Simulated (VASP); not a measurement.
## SbAs: cell size against the level of theory

Aim: relax SbAs with several functionals and dispersion schemes, and compare the cells. The levels: LDA, PBEsol, r2SCAN, r2SCAN + rVV10, r2SCAN + D4, AM05, optB88-vdW and HSE06. LASPH is on for some levels and off for others; the table marks which. The start is a computed cell from the Materials Project.

Method: LDA; plane waves and PAW (Sb, As), in the first sound run; inputs show where later runs differ, in VASP 6.6.1.

**1. Starting point**

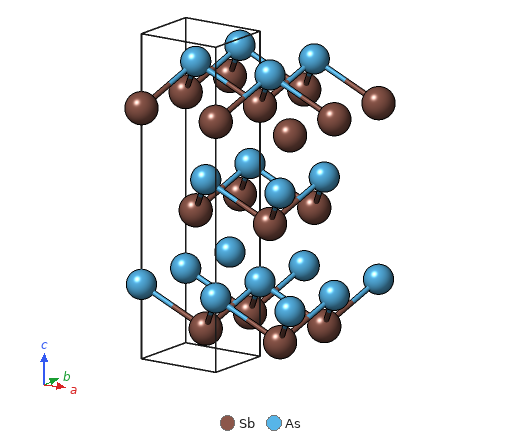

The starting structure, seen slightly off an axis (antimony brown, arsenic blue). 2×2×1 cells are drawn. This picture shows the conventional cell, with its axes. Bonds to atoms that aren't drawn are left out. Some periodic images of atoms are drawn too.

**2. Relaxation with LDA, k-mesh 8×8×8**

Properties are meant for the cell that this level of theory prefers, so cell and atoms are relaxed first (ISIF = 3) until forces and stress are small; EDIFFG sets the threshold. LDA, the lowest rung, knows the local density alone.

Input file INCAR:

```
SYSTEM = SbAs
PREC = Accurate
ENCUT = 520
EDIFF = 1E-06
NELM = 100
ISMEAR = -1
SIGMA = 0.05
LREAL = .FALSE.
ALGO = Normal
GGA = CA
NBANDS = 11
LORBIT = 11
LWAVE = .FALSE.
LCHARG = .FALSE.
KPAR = 2
IBRION = 2
NSW = 60
ISIF = 3
EDIFFG = -0.01
```

Input file POSCAR:

```
SbAs
1.0
    2.0327141219      1.1735880455      3.7165943000
   -2.0327141219      1.1735880455      3.7165943000
    0.0000000000     -2.3471760909      3.7165943000
Sb As
1 1
Direct
    0.2290984100      0.2290984100      0.2290984100
    0.7708995900      0.7708995900      0.7708995900
```

Input file KPOINTS:

```
Automatic mesh
0
Gamma
8 8 8
0 0 0
```

The projector-augmented-wave data sets are Sb and As (PBE family, release 64).

Started as:

```bash
$ mpirun -np 2 vasp_std
```

Output:

```text
[banner, memory and clock lines left out]
running    2 mpi-ranks, on    1 nodes
 distrk:  each k-point on    1 cores,    2 groups
 distr:  one band on    1 cores,    1 groups

 POSCAR found type information on POSCAR SbAs
 POSCAR found :  2 types and       2 ions
|                                                                             |
|               ----> ADVICE to this user running VASP <----                  |
|                                                                             |
|     You enforced a specific xc type in the INCAR file but a different       |
|     [... a line on the potential file left out ...]
|     I HOPE YOU KNOW WHAT YOU ARE DOING!                                     |
|                                                                             |

 LDA part: xc-table for (Slater(with rela. corr.)+CA(PZ))
 , standard interpolation
 POSCAR, INCAR and KPOINTS ok, starting setup
 FFT: planning ... GRIDC
 FFT: planning ... GRID_SOFT
 FFT: planning ... GRID
 WAVECAR not read
 entering main loop
       N       E                     dE             d eps       ncg     rms          rms(c)
DAV:   1     0.337112626706E+02    0.33711E+02   -0.38731E+03  1430   0.738E+02
DAV:   2    -0.823494975865E+01   -0.41946E+02   -0.40561E+02  1990   0.112E+02
DAV:   3    -0.102874769083E+02   -0.20525E+01   -0.20451E+01  1718   0.290E+01
DAV:   4    -0.103037451786E+02   -0.16268E-01   -0.16267E-01  1649   0.309E+00
DAV:   5    -0.103038959400E+02   -0.15076E-03   -0.15076E-03  1678   0.320E-01    0.294E+00
DAV:   6    -0.102212013821E+02    0.82695E-01   -0.29069E-01  1514   0.183E+00    0.179E+00
DAV:   7    -0.102123484702E+02    0.88529E-02   -0.29760E-02  1700   0.909E-01    0.682E-01
DAV:   8    -0.102098685565E+02    0.24799E-02   -0.40846E-03  1517   0.313E-01    0.814E-02
DAV:   9    -0.102098091787E+02    0.59378E-04   -0.65315E-04  1613   0.135E-01    0.365E-02
DAV:  10    -0.102098098005E+02   -0.62179E-06   -0.30617E-05  1637   0.349E-02    0.166E-02
DAV:  11    -0.102098101463E+02   -0.34575E-06   -0.10550E-05  1586   0.133E-02    0.443E-03
DAV:  12    -0.102098100988E+02    0.47474E-07   -0.80699E-07   808   0.514E-03
   1 F= -.10209810E+02 E0= -.10208987E+02  d E =-.102098E+02
 curvature:   0.00 expect dE= 0.000E+00 dE for cont linesearch  0.000E+00
 trial: gam= 0.00000 g(F)=  0.753E-03 g(S)=  0.531E-01 ort = 0.000E+00 (trialstep = 0.100E+01)
 search vector abs. value=  0.539E-01
 bond charge predicted
       N       E                     dE             d eps       ncg     rms          rms(c)
DAV:   1    -0.102942576109E+02   -0.84447E-01   -0.17663E+00  1472   0.641E+00    0.116E+00
DAV:   2    -0.102474648562E+02    0.46793E-01   -0.59423E-02  1511   0.140E+00    0.629E-01
DAV:   3    -0.102285543111E+02    0.18911E-01   -0.39948E-02  1457   0.948E-01    0.157E-01
DAV:   4    -0.102281398414E+02    0.41447E-03   -0.10926E-03  1679   0.192E-01    0.112E-01
DAV:   5    -0.102280537325E+02    0.86109E-04   -0.10821E-04  1589   0.596E-02    0.419E-02
DAV:   6    -0.102280520734E+02    0.16591E-05   -0.85949E-06  1550   0.188E-02    0.358E-03
DAV:   7    -0.102280516753E+02    0.39809E-06   -0.13718E-06   907   0.630E-03
   2 F= -.10228052E+02 E0= -.10226900E+02  d E =-.182416E-01
[... from here on, the cycles between the ionic steps are left out ...]
   3 F= -.10230526E+02 E0= -.10229481E+02  d E =-.207164E-01
   4 F= -.10243495E+02 E0= -.10242293E+02  d E =-.129688E-01
   5 F= -.10253750E+02 E0= -.10252076E+02  d E =-.232235E-01
   6 F= -.10254649E+02 E0= -.10253094E+02  d E =-.241223E-01
   7 F= -.10255260E+02 E0= -.10254093E+02  d E =-.611529E-03
   8 F= -.10256008E+02 E0= -.10254700E+02  d E =-.135955E-02
   9 F= -.10256733E+02 E0= -.10255658E+02  d E =-.724286E-03
 trial-energy change:   -0.000724  1 .order   -0.000714   -0.001187   -0.000241
 step:   1.5301(harm=  1.5540)  dis= 0.00392  next Energy=   -10.256761 (dE=-0.753E-03)
 bond charge predicted
       N       E                     dE             d eps       ncg     rms          rms(c)
DAV:   1    -0.102567753779E+02   -0.42630E-04   -0.14913E-03  1607   0.220E-01    0.193E-02
DAV:   2    -0.102567664446E+02    0.89333E-05   -0.45337E-05  1538   0.443E-02    0.109E-02
DAV:   3    -0.102567621704E+02    0.42742E-05   -0.13153E-05  1688   0.190E-02    0.206E-03
DAV:   4    -0.102567622047E+02   -0.34281E-07   -0.11738E-06   950   0.720E-03
  10 F= -.10256762E+02 E0= -.10255727E+02  d E =-.753925E-03
 curvature:  -0.98 expect dE=-0.205E-04 dE for cont linesearch -0.124E-07
 trial: gam=-0.03368 g(F)=  0.197E-05 g(S)=  0.189E-04 ort = 0.392E-05 (trialstep = 0.130E+01)
 search vector abs. value=  0.220E-04
 reached required accuracy - stopping structural energy minimisation
```

It took 2 min on 2 MPI ranks of AMD EPYC 7R43, shared host; peak memory 0.36 GiB; 3.9 min of CPU time.

Lines that name or quote the potential files are left out of all logs, and their timing lines are given in words.

Parts of OUTCAR (step 2):

```text
ion  position               nearest neighbor table
   1  0.229  0.229  0.229-   2 2.73   2 2.73   2 2.73   2 3.30   2 3.30   2 3.30
   2  0.771  0.771  0.771-   1 2.73   1 2.73   1 2.73   1 3.30   1 3.30   1 3.30

  LATTYP: Found a trigonal (rhomboedric) cell.
 ALAT       =     4.3957148216
 COS(alpha) =     0.5723154261

 Subroutine GETGRP returns: Found  6 space group operations
 (whereof  6 operations were pure point group operations)

The static configuration has the point symmetry C_3v.

 Found     65 irreducible k-points:

   k-points           NKPTS =     65   k-points in BZ     NKDIM =     65   number of bands    NBANDS=     11

   dimension x,y,z NGX =    36 NGY =   36 NGZ =   36
   dimension x,y,z NGXF=    72 NGYF=   72 NGZF=   72

   ENCUT  =  520.0 eV  38.22 Ry    6.18 a.u.   8.17  8.17  8.17*2*pi/ulx,y,z

   NELECT =      10.0000    total number of electrons

 k-points in reciprocal lattice and weights: Automatic mesh
   0.00000000  0.00000000  0.00000000       0.002
   0.12500000  0.00000000  0.00000000       0.012
   0.25000000  0.00000000  0.00000000       0.012
   0.37500000  0.00000000  0.00000000       0.012
   0.50000000  0.00000000  0.00000000       0.006
   0.12500000  0.12500000  0.00000000       0.012
   0.25000000  0.12500000  0.00000000       0.023
   0.37500000  0.12500000  0.00000000       0.023
   0.50000000  0.12500000  0.00000000       0.023
[...]
-0.37500000  0.50000000  0.37500000       0.012
   0.50000000  0.50000000  0.50000000       0.002

 average (electrostatic) potential at core
       1 -86.0120       2 -47.8891

 E-fermi :   6.8000

 k-point     1 :       0.0000    0.0000    0.0000
  band No.  band energies     occupation
      1      -7.3063      2.00000
      2       1.5890      2.00000
      3       4.5608      2.00000
      4       4.7258      2.00000
      5       4.7258      2.00000
      6       9.1837      0.00000
      7       9.8838      0.00000
      8       9.8838      0.00000
      9      12.3644      0.00000
     10      12.3644      0.00000
    ...

 k-point     2 :       0.1250    0.0000    0.0000
  band No.  band energies     occupation
      1      -7.1175      2.00000
      2       0.7759      2.00000
      3       4.5808      2.00000
      4       4.6874      2.00000
      5       5.0790      2.00000
      6       8.9943      0.00000
      7       9.3796      0.00000
      8       9.4014      0.00000
      9      11.8130      0.00000
     10      12.3854      0.00000
    ...

 k-point     3 :       0.2500    0.0000    0.0000
  band No.  band energies     occupation
      1      -6.5602      2.00000
      2      -0.8316      2.00000
      3       4.5993      2.00000
      4       4.6252      2.00000
      5       5.5705      2.00000
      6       8.1916      0.00000
      7       8.3560      0.00000
      8       8.4095      0.00000
      9      12.1925      0.00000
     10      12.9903      0.00000
    ...

  Total       -0.0146276     -0.0146276     -0.0188302      0.0000000     -0.0000000     -0.0000000
  in kB       -0.4751607     -0.4751607     -0.6116765      0.0000000     -0.0000000     -0.0000000
  external PRESSURE =      -0.5206659 kB  Pullay stress =       0.0000000 kB

  energy-cutoff  :      520.00
  volume of cell :       49.32
      direct lattice vectors                 reciprocal lattice vectors
     2.022818794  1.167874976  3.479684283     0.247179827  0.142709340  0.095794131
    -2.022818794  1.167874976  3.479684283    -0.247179827  0.142709340  0.095794131
    -0.000000000 -2.335749951  3.479684283     0.000000000 -0.285418680  0.095794131

 POSITION                                       TOTAL-FORCE (eV/Angst)
 -----------------------------------------------------------------------------------
     -0.00000      0.00000      2.44266        -0.000000      0.000000      0.004521
     -0.00000      0.00000      7.99637         0.000000     -0.000000     -0.004521
 -----------------------------------------------------------------------------------
    total drift:                               -0.000000      0.000000      0.000376

  FREE ENERGIE OF THE ION-ELECTRON SYSTEM (eV)
  ---------------------------------------------------
  free  energy   TOTEN  =       -10.2567622047 eV

  energy  without entropy=      -10.2546914384  energy(sigma->0) =      -10.25572682

 reached required accuracy - stopping structural energy minimisation

 total charge
# of ion       s       p       d       tot
------------------------------------------
    1        1.239   1.115   0.047   2.401
    2        1.303   1.394   0.039   2.737
--------------------------------------------------
tot          2.543   2.509   0.086   5.137

[... 3 further parts left out ...]
```

CONTCAR:

```
SbAs
   1.00000000000000
     2.0228187944778186    1.1678749755467313    3.4796842833175812
    -2.0228187944778186    1.1678749755467313    3.4796842833175812
    -0.0000000000000000   -2.3357499510004160    3.4796842833195902
  Sb              As
     1     1
Direct
     0.2339925789324781    0.2339925789324781    0.2339925789324780
     0.7660054210675198    0.7660054210675198    0.7660054210675200
```

The k-mesh is coarse for a metal. The PAW data sets were made with PBE, though LDA sets exist; this is a small mismatch. The run keeps the 6 symmetry operations of its start, so it cannot find a distortion of lower symmetry.

Relaxation path:

| step | energy less that of the first step (eV) | largest force (eV/Å) | pressure (GPa) | volume (Å³) |
| --- | --- | --- | --- | --- |
| 1 | 0.0000 | 0.0884 | -2.55 | 53.20 |
| 2 | -0.0182 | 0.4460 | 1.34 | 50.00 |
| 3 | -0.0207 | 0.3517 | 0.27 | 50.79 |
| 4 | -0.0337 | 0.2214 | 0.27 | 50.18 |
| 5 | -0.0439 | 0.0602 | 0.74 | 48.53 |
| 6 | -0.0448 | 0.0056 | 0.59 | 48.89 |
| 7 | -0.0455 | 0.0871 | -0.74 | 49.73 |
| 8 | -0.0462 | 0.0546 | -0.18 | 49.37 |
| 9 | -0.0469 | 0.0071 | -0.08 | 49.33 |
| 10 | -0.0470 | 0.0045 | -0.05 | 49.32 |

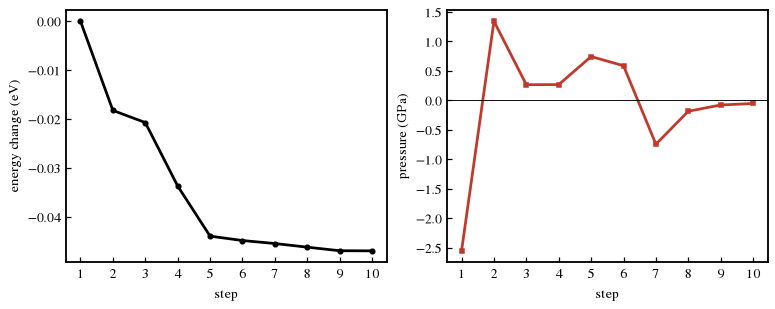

Energy and pressure along the relaxation.

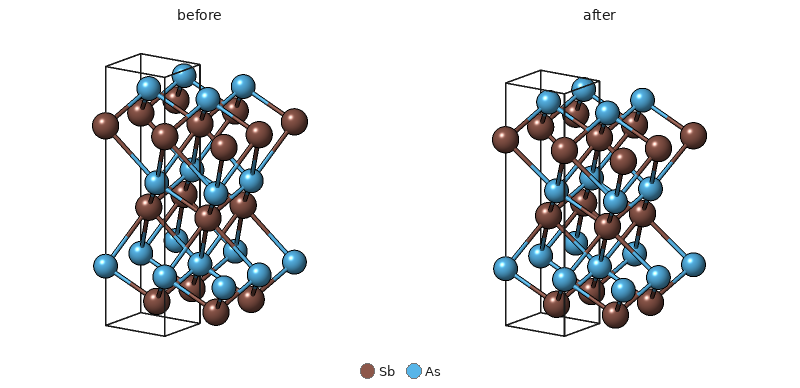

The structure before and after the relaxation, drawn at the same scale.

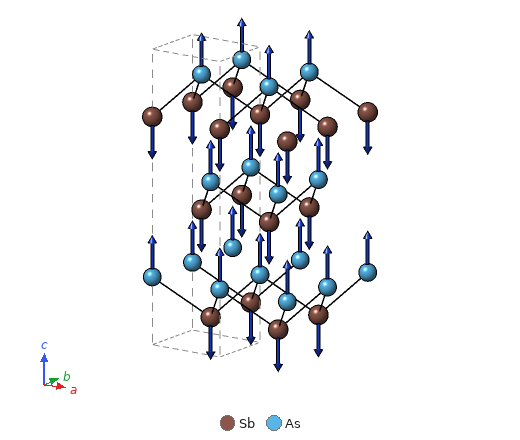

Displacements in the relaxation, exaggerated, measured against the changing cell; the longest in the cell stands for 0.05 Å. Bonds to atoms that aren't drawn are left out. 2×2×1 conventional cells are drawn. Some periodic images of atoms are drawn too.

| conventional cell, symmetrised | before | after | change |
| --- | --- | --- | --- |
| a (Å) | 4.065 | 4.046 | -0.5 % |
| b (Å) | 4.065 | 4.046 | -0.5 % |
| c (Å) | 11.150 | 10.439 | -6.4 % |
| volume (Å³/atom) | 26.60 | 24.66 | -7.3 % |

The atoms that moved most (Å, as changes of fractional coordinates times the final cell):

| atom | dx | dy | dz | length |
| --- | --- | --- | --- | --- |
| Sb1 | 0.000 | 0.000 | 0.051 | 0.051 |
| As2 | 0.000 | 0.000 | -0.051 | 0.051 |

Final coordinates:

```
Sb As
1.0
     2.02282    1.16787    3.47968
    -2.02282    1.16787    3.47968
     0.00000   -2.33575    3.47968
Sb As
1 1
Direct
  0.23399 0.23399 0.23399
  0.76601 0.76601 0.76601
```

This step gave:

```
electrons                       : 10
bands                           : 11
irreducible k-points            : 65
symmetry operations             : 6
free energy (TOTEN)             : -10.26 eV
energy at zero smearing         : -10.26 eV
Fermi energy                    : 6.8 eV
pressure                        : -0.05207 GPa
metallic                        : yes
SCF cycles over all ionic steps : 64
```

It ends with a largest force of 0.005 eV/Å and a pressure of -0.05 GPa. The conventional cell has a = 4.046 and c = 10.439 Å.

(Continued in part 2 of 4.)

[Lines on the potential files, build, host, timing and source positions are cut from VASP's logs without a mark.]

[Logs are printed without paths, hosts, clocks, repeated set-up lines and the standing remarks that a program may print on its own settings, such as how far it seeks lower states.]

[Hosts, paths, dates, database ids (printed as entryN), source tags and the programs' standing remarks are cut or masked in the printed files.]

[A measured line is paired with the nearest computed mode of its activity, which favours agreement.]

[In band tables of VASP the shares of atoms and orbitals are scaled to a sum of 1 inside the atoms' spheres.]
